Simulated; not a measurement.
# GeH₇NSSi: one molecule under many settings, part 2 of 2

Gaussian basis; the settings change from run to run.

**9. PBE-QIDH/def2-SVPD**

Set apart from the defaults: multiplicity 3.

The input, in.yaml:

```yaml
crystal:
  periodic: [false, false, false]
  atoms:
    - {symbol: N, position_ang: [-0.645597, 2.326540, -0.863097]}
    - {symbol: Si, position_ang: [-0.401512, 0.651247, -0.634087]}
    - {symbol: S, position_ang: [1.230949, 0.216210, 0.690801]}
    - {symbol: Ge, position_ang: [0.727129, -1.918665, 1.048456]}
    - {symbol: H, position_ang: [-0.923364, 2.909943, -0.089930]}
    - {symbol: H, position_ang: [-0.055153, 2.831809, -1.504017]}
    - {symbol: H, position_ang: [-1.626952, 0.049066, -0.047016]}
    - {symbol: H, position_ang: [-0.124784, 0.058990, -1.966088]}
    - {symbol: H, position_ang: [0.332059, -2.584940, -0.280523]}
    - {symbol: H, position_ang: [1.990378, -2.571760, 1.621478]}
    - {symbol: H, position_ang: [-0.437754, -2.025541, 2.044522]}
basis:
  gaussian: {orbitals: def2-SVPD}
magnetization: {spin_polarized: true, initial_magnetization: 2}
hamiltonian: {xc: {name: PBE-QIDH}}
output: {forces: true}
```

Command:

```
dft run in.yaml --threads 4 --pin off --events-out ev --progress --plain --max-ram 10444MiB
```

What it wrote, cut to the lines that bear on the results:

```text
Functional definition: PBE-QIDH
  name "PBE-QIDH"
  cite "Brémond, Sancho-García, Pérez-Jiménez & Adamo, J. Chem. Phys. 141, 031101 (2014) doi:10.1063/1.4890314"
  cite "Perdew, Burke & Ernzerhof, Phys. Rev. Lett. 77, 3865 (1996) doi:10.1103/PhysRevLett.77.3865"
[...]
1590 factors; integrals over basis functions are off by at most 1.3e-3 eV
[...]
mean field -76780.26198604 eV, -2821.6225844561 hartree, gradient 6.1e-6 eV, S^2 2.012110; 6 other end points of the search recorded, 0 dependent functions left out
20 core orbitals not correlated: weight in the atoms' cores, before any rotation towards them, 1.000 or more for the frozen orbitals, at most 0.000 for the correlated occupied ones
reference -76780.26200825 eV, -2821.6225852724 hartree; 19, 17 occupied and 126, 128 virtual orbitals, 1590 factors
second order -20.50870713 eV of doubles, -0.00000000 eV of singles
[...]
Atom 1 at    -0.401512     0.651247    -0.634087 Å, force    -0.696571     0.540945    -0.835981 eV/Å
Atom 2 at     1.230949     0.216210     0.690801 Å, force     1.590058     4.551351    -0.618325 eV/Å
Atom 3 at     0.727129    -1.918665     1.048456 Å, force    -0.897903    -4.747678     0.965434 eV/Å
Atom 4 at    -0.923364     2.909943    -0.089930 Å, force    -0.055907     0.072696     0.016922 eV/Å
Atom 5 at    -0.055153     2.831809    -1.504017 Å, force     0.066503     0.031638    -0.002259 eV/Å
Atom 6 at    -1.626952     0.049066    -0.047016 Å, force     0.251461    -0.032390     0.205009 eV/Å
Atom 7 at    -0.124784     0.058990    -1.966088 Å, force     0.278123    -0.114842     0.224883 eV/Å
Atom 8 at     0.332059    -2.584940    -0.280523 Å, force    -0.085103    -0.119023     0.033936 eV/Å
Atom 9 at     1.990378    -2.571760     1.621478 Å, force    -0.109932    -0.123583    -0.001913 eV/Å
Atom 10 at    -0.437754    -2.025541     2.044522 Å, force    -0.060255    -0.213695     0.051079 eV/Å
Dipole moment:    -0.089431     0.824225    -0.271552 e Å
```

Run time: 75 s. Hardware: 4 threads, shared host; peak memory 0.98 GiB.

Largest force 4.927 eV/Å, dipole 4.19 D, ⟨S²⟩ 2.012.

**10. CAM-B3LYP/6-31G***

Options: charge -1, multiplicity 2, coordinates scaled by 0.96.

The input, in.yaml:

```yaml
crystal:
  periodic: [false, false, false]
  atoms:
    - {symbol: N, position_ang: [-0.619773, 2.233478, -0.828573]}
    - {symbol: Si, position_ang: [-0.385451, 0.625197, -0.608724]}
    - {symbol: S, position_ang: [1.181711, 0.207562, 0.663169]}
    - {symbol: Ge, position_ang: [0.698044, -1.841919, 1.006517]}
    - {symbol: H, position_ang: [-0.886429, 2.793545, -0.086333]}
    - {symbol: H, position_ang: [-0.052947, 2.718537, -1.443857]}
    - {symbol: H, position_ang: [-1.561874, 0.047104, -0.045135]}
    - {symbol: H, position_ang: [-0.119792, 0.056630, -1.887444]}
    - {symbol: H, position_ang: [0.318777, -2.481542, -0.269302]}
    - {symbol: H, position_ang: [1.910763, -2.468889, 1.556619]}
    - {symbol: H, position_ang: [-0.420244, -1.944519, 1.962742]}
basis:
  gaussian: {orbitals: "6-31G*"}
total_charge: -1
magnetization: {spin_polarized: true, initial_magnetization: 1}
hamiltonian: {xc: {name: CAM-B3LYP}}
output: {forces: true}
```

Launched as before.

What it wrote:

```text
Functional definition: CAM-B3LYP
  name "CAM-B3LYP"
  cite "Yanai, Tew & Handy, Chem. Phys. Lett. 393, 51 (2004) doi:10.1016/j.cplett.2004.06.011"
  cite "Iikura, Tsuneda, Yanai & Hirao, J. Chem. Phys. 115, 3540 (2001) doi:10.1063/1.1383587"
  cite "Becke, Phys. Rev. A 38, 3098 (1988) doi:10.1103/PhysRevA.38.3098"
  cite "Lee, Yang & Parr, Phys. Rev. B 37, 785 (1988) doi:10.1103/PhysRevB.37.785"
  cite "Vosko, Wilk & Nusair, Can. J. Phys. 58, 1200 (1980) doi:10.1139/p80-159"
  parameter alpha = 0.19
  parameter beta = 0.46
  parameter omega = 0.33/bohr
  parameter ac = 0.81
  # Exact exchange under (alpha + beta erf(omega r))/r, Becke's under what is left of 1/r.
  exchange = (1 - alpha - beta)*b88_x + beta*b88_x_sr(omega) + alpha*exact_x + beta*exact_x_lr(omega)
  correlation = (1 - ac)*vwn5_c + ac*lyp_c
1001 factors; integrals over basis functions are off by at most 1.0e-3 eV
355 factors; integrals over basis functions are off by at most 4.9e-6 eV
mean field evaluation 1: about -76826.0234 eV, gradient 2.5e1 eV
mean field evaluation 2: about -76826.1981 eV, gradient 2.5e1 eV
mean field evaluation 4: about -76828.3414 eV, gradient 8.5e-1 eV
mean field evaluation 8: about -76828.4852 eV, gradient 8.6e-2 eV
mean field evaluation 16: about -76828.4855 eV, gradient 3.0e-3 eV
mean field evaluation 32: about -76828.4855 eV, gradient 2.9e-5 eV
mean field -76828.48545502 eV, -2823.3947642543 hartree, gradient 2.9e-5 eV, S^2 0.752660; 6 other end points of the search recorded, 0 dependent functions left out
the calculation of the forces begins
reference -76828.48559380 eV, -2823.3947693541 hartree; 39, 38 occupied and 63, 64 virtual orbitals, 1001 factors
Total energy: -76828.48559380 eV, -2823.3947693541 hartree
Atom 0 at    -0.619773     2.233478    -0.828573 Å, force    -1.872897     0.900778    -1.229820 eV/Å
Atom 1 at    -0.385451     0.625197    -0.608724 Å, force     1.330738    -1.437915     0.929464 eV/Å
Atom 2 at     1.181711     0.207562     0.663169 Å, force     1.747133     4.163956    -0.267720 eV/Å
Atom 3 at     0.698044    -1.841919     1.006517 Å, force    -0.531876    -3.377121     0.830800 eV/Å
Atom 4 at    -0.886429     2.793545    -0.086333 Å, force    -0.593471     1.303284     1.861443 eV/Å
Atom 5 at    -0.052947     2.718537    -1.443857 Å, force     1.449755     1.128495    -1.449471 eV/Å
Atom 6 at    -1.561874     0.047104    -0.045135 Å, force    -1.280637    -0.490345     0.398894 eV/Å
Atom 7 at    -0.119792     0.056630    -1.887444 Å, force     0.059517    -0.517004    -1.369346 eV/Å
Atom 8 at     0.318777    -2.481542    -0.269302 Å, force    -0.322777    -0.617331    -1.106909 eV/Å
Atom 9 at     1.910763    -2.468889     1.556619 Å, force     1.027120    -0.844067     0.546503 eV/Å
Atom 10 at    -0.420244    -1.944519     1.962742 Å, force    -1.012607    -0.212730     0.856162 eV/Å
Dipole moment:    -0.205789     0.999015    -0.377327 e Å
```

Run time: 18 s. Hardware: 4 threads, shared host.

Largest force 4.524 eV/Å, ⟨S²⟩ 0.753.

**11. All runs side by side**

```csv
level,charge,multiplicity,geometry,functions,energy (eV),time
wPBEh/STO-3G,1,2,relaxed,48,-75934.867,8 s
B3LYP5/aug-cc-pVTZ,-1,2,"shaken, point charge",366,-76823.339,5 min
RPBE/def2-SVP,0,1,"relaxed, point charge",117,-76818.617,3.5 s
HSE06/cc-pVTZ-DK,0,1,relaxed,239,-77462.609,11 s
BHLYP/cc-pVTZ,0,3,shaken,239,-76832.917,39 s
r2SCAN50/STO-3G,1,2,relaxed,48,-75951.395,7.5 s
PBE0/cc-pVDZ,0,1,"relaxed, point charge",112,-76820.336,10 s
PBE-QIDH/def2-SVPD,0,3,relaxed,165,-76787.098,75 s
CAM-B3LYP/6-31G*,-1,2,scaled,102,-76828.486,18 s
```

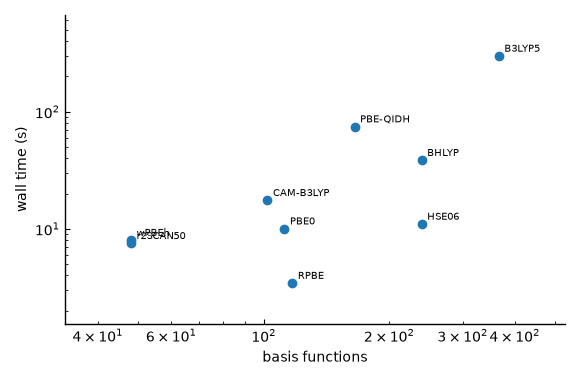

Wall time against the number of basis functions (shared host).

**12. What came out**

The summary covers parts 1 to 2.

| quantity | value |
| --- | --- |
| runs | 9 |
| quickest | RPBE/def2-SVP, 3.5 s |
| slowest | B3LYP5/aug-cc-pVTZ, 5 min |

The runs differ in state or geometry as well as level, so their energies can't be set against each other. B3LYP5/aug-cc-pVTZ took 87 times as long as RPBE/def2-SVP. The jobs differ in tasks and options as well as level.
